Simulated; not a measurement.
## YbPd (Pm-3m): vibrational entropy S against temperature, fitted and tested on a withheld row

System: YbPd (Pm-3m), 1 Yb and 1 Pd in the cell. Cell as run: a = 3.424, b = 3.424, c = 3.424 Å, angles 90.0, 90.0, 90.0°, 2 atoms. From the study “YbPd (Pm-3m): from the cell to its phonons”.

Method: DFT PBEsol, scalar-relativistic, plane waves, PAW. Settings shared by all rows: cutoff 420 eV, 12×12×12 k-mesh, 4×4×4 q-mesh, Methfessel-Paxton occupations, smearing width 0.2 eV. The phonon runs are without spin polarisation, although Yb often carries a moment. The 4f shell is treated without a U, so valence and screening may be off. Spin-orbit coupling is left out, which can matter for the heavy elements here. These are harmonic frequencies at zero temperature: anharmonic shifts, linewidths and thermal expansion are left out.

Harmonic thermodynamic functions per atom, from the density of states. Interpolated from a 4×4×4 q mesh.

Results; the value marked ? is withheld:

```csv
temperature (K),vibrational entropy S (J/mol-atom/K)
0,0.00
50,9.82
100,22.94
200,38.98
300,48.84
400,55.93
500,61.46
600,65.98
700,69.82
800,73.14
900,76.07
1000,?
```

**Question.** What vibrational entropy S should the row at temperature = 1000 K hold? Fit a suitable law to the other rows.

**Law.** At high temperature the harmonic entropy is S = 3R [ln(T/θ₀) + 1] + b/T², with kθ₀ the geometric mean of ħω, so S − 3R ln T is a straight line in 1/T² (3R = 24.943 J/(mol K), T in K). Only rows from 300 K up are used. In symbols, S − 3R ln T = c0 + c1 (10⁴/T²), with vibrational entropy S in J/mol-atom/K.

**Fit.** Least squares on 7 rows: the means are 0.0413953 for 10⁴/T² and -93.5531 for S − 3R ln T; the sums about the means are Sxx = 0.00744136 and Sxy = 0.0129261. So c1 = Sxy/Sxx = 1.7371 and c0 = -93.5531 − c1 × 0.0413953 = -93.625.

```csv
temperature (K),10⁴/T²,S − 3R ln T,computed,fit,computed − fit
300,0.11111,-93.4317,48.84,48.840,0.000
400,0.0625,-93.5175,55.93,55.931,-0.001
500,0.04,-93.5535,61.46,61.458,0.002
600,0.027778,-93.5812,65.98,65.984,-0.004
700,0.020408,-93.5862,69.82,69.817,0.003
800,0.015625,-93.5969,73.14,73.139,0.001
900,0.012346,-93.6049,76.07,76.071,-0.001
```

The intercept is 3R (1 − ln θ₀), so θ₀ = exp(1 − c0/3R) = 116 K, or 80.6 cm⁻¹.

**Prediction.** At temperature = 1000 K, 10⁴/T² = 0.01, the fit gives S − 3R ln T = -93.6076, so the law predicts 78.695 J/mol-atom/K. The computed value is 78.69 J/mol-atom/K, within one unit of its last digit of the prediction. The row lies beyond the fitted rows, so this is an extrapolation.

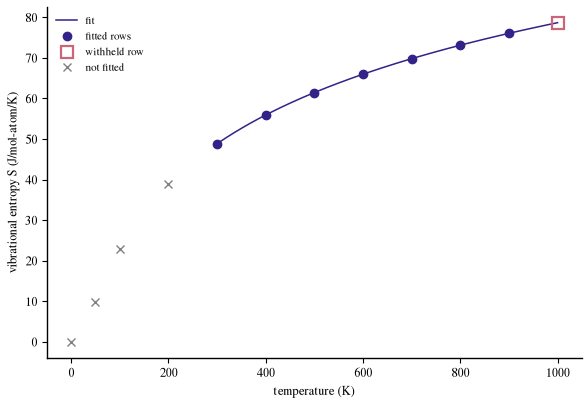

The rows, the fitted law and the withheld row.

Measured cost: 4.1 min on 8 threads of Arm Neoverse V2, shared host (DFPT phonons, PBEsol, YbPd, 2 atoms, k-mesh 12×12×12, cutoff 420 eV, q-mesh 4×4×4).

[Logs are printed without paths, hosts, clocks, repeated set-up lines and the standing remarks that a program may print on its own settings, such as how far it seeks lower states.]

[Hosts, paths, dates, database ids (printed as entryN), source tags and the programs' standing remarks are cut or masked in the printed files.]
